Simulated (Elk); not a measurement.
# Which kernel shows the exciton? All-electron spectra of CsH (Pm-3m), part 2 of 2

Wanted: ε₂ and ε(0) of CsH (Pm-3m) at five levels, with cost.

Elk 11.2.3 (patched build); LDA with a scissors shift, linear response and BSE, all-electron APW+lo. Known limits of the many-body steps: not at the basis limit; coarse k mesh; bindings not settled in the k mesh.

So far. Step 10 (BSE): ε(0) = 3.47, tallest peak 8.02 at 3.40 eV; lowest state 3.374 eV. Step 11 (BSE, triplet (no exchange term)): The lowest triplet lies at 3.281 eV; without spin-orbit coupling triplets are dark, so no spectrum is read.

**12. BSE, no direct term**

Level of this step: Bethe-Salpeter equation on LDA with a scissors shift, all-electron APW+lo (Elk).

The input, elk.in:

```
tasks
  185
  186
  187

xctype
  3

rgkmax
  8.5

gmaxvr
  18.0

lmaxapw
  10

lmaxo
  8

nxlo
  2

lorbcnd
  .true.

autolinengy
  .true.

tshift
  .false.

ngridk
  4 4 4

vkloff
  0.05 0.15 0.25

nempty
  10

swidth
  0.00551

scissor
  0.05397

gmaxrf
  2.5

wplot
  259 100 0
  0.0 0.4760

optcomp
  1 1
  2 2
  3 3

nvbse
  3

ncbse
  3

hdbse
  .false.

sppath
  './'

avec
  7.2157463725 0.0000000000 0.0000000000
  0.0000000000 7.2157463725 0.0000000000
  0.0000000000 0.0000000000 7.2157463725

atoms
  2
  'Cs.in'
  1
  0.0000000000 0.0000000000 0.0000000000
  'H.in'
  1
  0.5000000000 0.5000000000 0.5000000000
```

Command:

```sh
OMP_NUM_THREADS=4 elk > log
```

Numbers of over 12 decimals in the logs are rounded to 6 here.

The program printed:

```text
┌─────────────────────────────────┐
│ Elk code version 11.2.3 started │
└─────────────────────────────────┘

┌────────────────────┐
│ Current task : 185 │
└────────────────────┘

Info(writehmlbse): setting up BSE Hamiltonian matrix
Info(hmlxbse): 1 of 64 k-points
Info(hmlxbse): 2 of 64 k-points
[... further progress lines ...]

Info(writehmlbse): BSE Hamiltonian matrix written to HMLBSE.OUT

┌────────────────────┐
│ Current task : 186 │
└────────────────────┘
Info(writeevbse): diagonalising the BSE Hamiltonian matrix

Info(writeevbse):
 BSE eigenvectors and eigenvalues written to EVBSE.OUT
 BSE eigenvalues written to EIGVAL_BSE.OUT

┌────────────────────┐
│ Current task : 187 │
└────────────────────┘

Info(dielectric_bse):
 dielectric tensor written to EPSILON_BSE_ij.OUT
 for components
  i = 1, j = 1
  i = 2, j = 2
  i = 3, j = 3

┌──────────────────┐
│ Elk code stopped │
└──────────────────┘
```

Elapsed: 11 s, on 4 threads of Arm Neoverse V1, shared host; peak memory 0.17 GiB; 55 s of CPU time.

ε(0) = 2.81, tallest peak 5.17 at 6.40 eV; lowest state 4.148 eV.

**13. BSE, fewer transitions**

Changes to elk.in since step 12:

```diff
@@ -60,9 +60,6 @@
 nvbse
-  3
+  2
 
 ncbse
-  3
-
-hdbse
-  .false.
+  2
```

Command:

```sh
OMP_NUM_THREADS=4 elk > log
```

The program printed:

```text
┌─────────────────────────────────┐
│ Elk code version 11.2.3 started │
└─────────────────────────────────┘

┌────────────────────┐
│ Current task : 185 │
└────────────────────┘

Info(writehmlbse): setting up BSE Hamiltonian matrix
Info(hmlxbse): 1 of 64 k-points
Info(hmlxbse): 2 of 64 k-points
[... further progress lines ...]

Info(writehmlbse): BSE Hamiltonian matrix written to HMLBSE.OUT

┌────────────────────┐
│ Current task : 186 │
└────────────────────┘
Info(writeevbse): diagonalising the BSE Hamiltonian matrix

Info(writeevbse):
 BSE eigenvectors and eigenvalues written to EVBSE.OUT
 BSE eigenvalues written to EIGVAL_BSE.OUT

┌────────────────────┐
│ Current task : 187 │
└────────────────────┘

Info(dielectric_bse):
 dielectric tensor written to EPSILON_BSE_ij.OUT
 for components
  i = 1, j = 1
  i = 2, j = 2
  i = 3, j = 3

┌──────────────────┐
│ Elk code stopped │
└──────────────────┘
```

It took 29 s on 4 threads; peak memory 0.15 GiB; 2.1 min of CPU time.

ε(0) = 2.84, tallest peak 6.47 at 3.40 eV; lowest state 3.384 eV.

**14. BSE, beyond Tamm-Dancoff**

Changes to elk.in since step 13:

```diff
@@ -60,6 +60,9 @@
 nvbse
-  2
+  3
 
 ncbse
-  2
+  3
+
+bsefull
+  .true.
```

Command:

```sh
OMP_NUM_THREADS=4 elk > log
```

The program printed:

```text
┌─────────────────────────────────┐
│ Elk code version 11.2.3 started │
└─────────────────────────────────┘

┌────────────────────┐
│ Current task : 185 │
└────────────────────┘

Info(writehmlbse): setting up BSE Hamiltonian matrix
Info(hmlxbse): 1 of 64 k-points
Info(hmlxbse): 2 of 64 k-points
[... further progress lines ...]

Info(writehmlbse): BSE Hamiltonian matrix written to HMLBSE.OUT

┌────────────────────┐
│ Current task : 186 │
└────────────────────┘
Info(writeevbse): diagonalising the BSE Hamiltonian matrix

Info(writeevbse):
 BSE eigenvectors and eigenvalues written to EVBSE.OUT
 BSE eigenvalues written to EIGVAL_BSE.OUT

┌────────────────────┐
│ Current task : 187 │
└────────────────────┘

Info(dielectric_bse):
 dielectric tensor written to EPSILON_BSE_ij.OUT
 for components
  i = 1, j = 1
  i = 2, j = 2
  i = 3, j = 3

┌──────────────────┐
│ Elk code stopped │
└──────────────────┘
```

It took 73 s on 4 threads; peak memory 0.19 GiB.

ε(0) = 3.47, tallest peak 8.08 at 3.40 eV; lowest state 3.372 eV.

**15. BSE, another G cutoff than the screening file's**

Changes to elk.in since step 14:

```diff
@@ -48,3 +48,3 @@
 gmaxrf
-  2.5
+  3.5
 
@@ -64,5 +64,2 @@
   3
-
-bsefull
-  .true.
```

Command:

```sh
OMP_NUM_THREADS=4 elk > log
```

The program printed:

```text
┌─────────────────────────────────┐
│ Elk code version 11.2.3 started │
└─────────────────────────────────┘

┌────────────────────┐
│ Current task : 185 │
└────────────────────┘

Info(writehmlbse): setting up BSE Hamiltonian matrix
Info(hmlxbse): 1 of 64 k-points
Info(hmlxbse): 2 of 64 k-points
[... further progress lines ...]

Error(getcfgq): differing ng for q-point 1
 current : 257
 file    : 93
 in file EPSINV.OUT

Program received signal SIGSEGV: Segmentation fault - invalid memory reference.

Backtrace for this error:
```

Run time: 10 s. Hardware: 4 threads; peak memory 0.16 GiB.

The run stopped with an error after 10 s.

The program's words: Error(getcfgq): differing ng for q-point 1 in file EPSINV.OUT

The fault put into this input: another G cutoff than the screening file's.

**16. The spectra together**

All on the shifted 4×4×4 mesh, broadened by 0.15 eV. Times are wall times on 4 threads of Arm Neoverse V1, shared host, good to a factor of about two. BSE times leave out the screening step.

| level | ε(0) | tallest peak (eV) | height | lowest state (eV) | binding (eV) | time |
| --- | --- | --- | --- | --- | --- | --- |
| independent particles | 3.51 | 6.15 | 5.39 | - | - | 1.6 s |
| RPA with local fields | 3.14 | 6.30 | 4.71 | - | - | 4.2 s |
| bootstrap kernel | 3.67 | 5.60 | 6.55 | - | - | 4.3 s |
| adiabatic LDA kernel | 3.35 | 6.15 | 5.45 | - | - | 6.1 s |
| BSE | 3.47 | 3.40 | 8.02 | 3.374 | 0.761 | 43 s |
| BSE, triplet (no exchange term) | - | - | - | 3.281 | 0.854 | 33 s |
| BSE, no direct term | 2.81 | 6.40 | 5.17 | 4.148 | -0.013 | 11 s |
| BSE, fewer transitions | 2.84 | 3.40 | 6.47 | 3.384 | 0.751 | 29 s |
| BSE, beyond Tamm-Dancoff | 3.47 | 3.40 | 8.08 | 3.372 | 0.763 | 73 s |

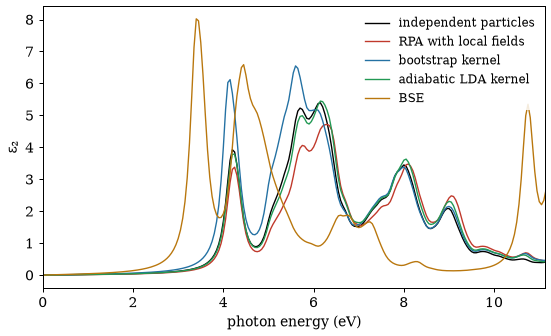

ε₂ at each level.

**17. What came out**

| Quantity | Value |
| --- | --- |
| LDA gap | 2.30 eV |
| TB09 gap | 3.95 eV (loop not fully converged; the shift rests on it) |
| lowest exciton, BSE | 3.37 eV (not settled in the k mesh) |
| kernel nearest to BSE | bootstrap kernel |

**Reading.** Judged by the weight under ε₂ up to 1 eV above the direct gap, bootstrap kernel comes nearest to BSE (46 % of it); the others hold 29 % (independent particles), 28 % (adiabatic LDA kernel) and 24 % (RPA with local fields). BSE puts the lowest exciton at 3.37 eV, 0.76 eV under the least direct gap on this mesh; one mesh cell's Coulomb term is 0.85 eV, so the binding is not shown settled. Local fields lower ε(0) from 3.51 to 3.14. BSE gives 3.47 from its narrow window of bands, against 2.81 without the direct term. No kernel puts its tallest peak under the direct gap; smaller peaks under it are not judged by this test. The variant «triplet (no exchange term)» moves the lowest state by −0.093 eV. The variant «no direct term» moves the lowest state by +0.774 eV. The variant «fewer transitions» moves the lowest state by +0.010 eV. The variant «beyond Tamm-Dancoff» moves the lowest state by −0.002 eV. The mesh is coarse, so peak shapes are jagged and only trends between levels carry over. The shifted mesh breaks the symmetry, so axes that should agree can differ.

[Paths, hosts, dates, memory and timing lines, banners, echoed tables and standing remarks are left out of the program output.]

[Logs are printed without paths, hosts, clocks, repeated set-up lines and the standing remarks that a program may print on its own settings, such as how far it seeks lower states.]

[Runs of the session that timed out or met a known fault of the program may be left out.]

[Hosts, paths, dates, database ids (printed as entryN), source tags and the programs' standing remarks are cut or masked in the printed files.]
